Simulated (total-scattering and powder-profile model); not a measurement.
# Reading crystallite size from peak widths: ScCoC₂

ScCoC₂ (space group P4/nmm, No. 129), a = 3.343 Å and c = 7.181 Å (computed by DFT). The lines were simulated for Cu Kα₁ radiation with everything equal but the crystallites: large ones, ones of 50 nm and 8 nm, and ones with a microstrain of 0.1 %. The left panel shows the shape that the simulation gives one line, without its neighbours; the right one shows the widths of all lines.

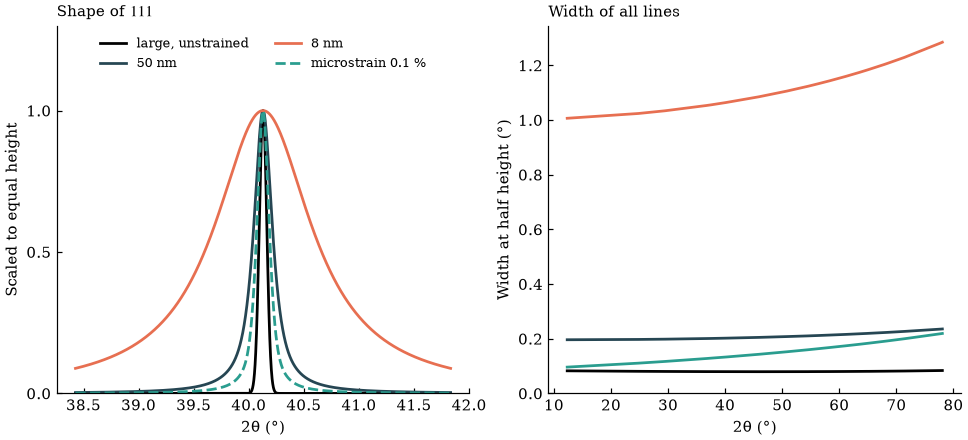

(111) at 40.1° is 0.080° wide for large, unstrained crystallites, which is the instrument's share, and 1.064° for crystallites of 8 nm. Scherrer's formula D = 0.9λ/(β cos θ), with the difference of 0.984° as β, gives 8.6 nm, close to the 8 nm put in. Microstrain, a spread of the lattice constants, broadens lines by 4ε tan θ and so acts most at high angles (0.096° to 0.219° wide over this range at 0.1 %), while the size broadens them by 1/cos θ, nearly evenly at low angles. That difference tells the two apart. The structure is taken as given: this run doesn't tell whether it is the form that the compound takes at room conditions.
